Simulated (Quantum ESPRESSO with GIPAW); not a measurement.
# Al₂Si₂O₅(OH)₄: which site gives which ¹H line

Al₂Si₂O₅(OH)₄, triclinic, space group P1 (No. 1). Shieldings were computed by the GIPAW method with PBEsol in Quantum ESPRESSO, after the atoms had been relaxed with PBEsol-D3(BJ) in the given cell. A straight line, fitted to 11 measured shifts of other solids with a scatter of 0.6 ppm, turns shielding into shift; the zero is tetramethylsilane. The spectrum is drawn from the tensors for spinning at 40 kHz in 14.1 T, with lines 0.50 ppm wide; couplings between nuclei are left out.

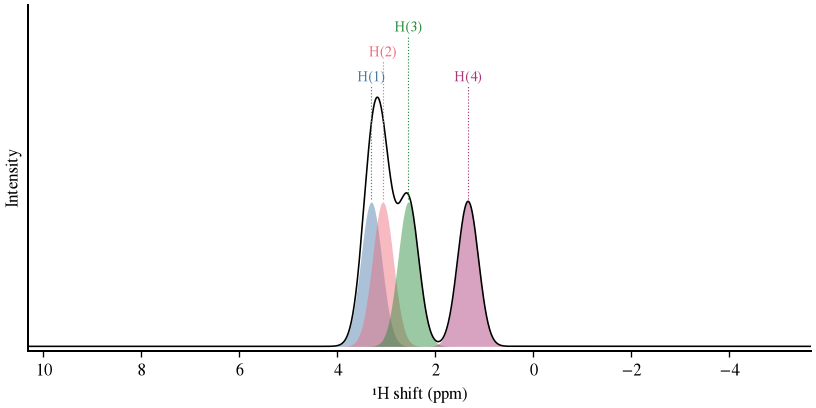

| site | neighbours | atoms in the computed cell | shift (ppm) |
| --- | --- | --- | --- |
| H(1) | one O at 0.97 Å, with a hydrogen bond to O at 1.91 Å | 1 | 3.31 |
| H(2) | one O at 0.97 Å, with a hydrogen bond to O at 1.96 Å | 1 | 3.07 |
| H(3) | one O at 0.97 Å, with a hydrogen bond to O at 2.05 Å | 1 | 2.55 |
| H(4) | one O at 0.98 Å | 1 | 1.33 |

The areas stand as 1 : 1 : 1 : 1, as the numbers of atoms on the sites do. H(4) is the most shielded site and therefore stands farthest to the right. H(1) and H(2) lie 0.24 ppm apart, less than the width of the lines, and run into one.

Wall times in the study that this comes from, which may hold more runs than are used here (PBEsol, Al2Si2H4O9, 17 atoms, k-mesh 3×3×2, cutoff 55 Ry), all on 8 MPI ranks of Arm Neoverse N1, shared host:

| program | run | wall time |
| --- | --- | --- |
| Quantum ESPRESSO's pw.x | SCF | 2.4 min |
| Quantum ESPRESSO's gipaw.x | NMR shieldings | 9.6 min |

Each time is that of one step. Some steps read the files of earlier runs, which need not all be listed here.

[This study's Quantum ESPRESSO runs used a patched development version (8.0dev).]
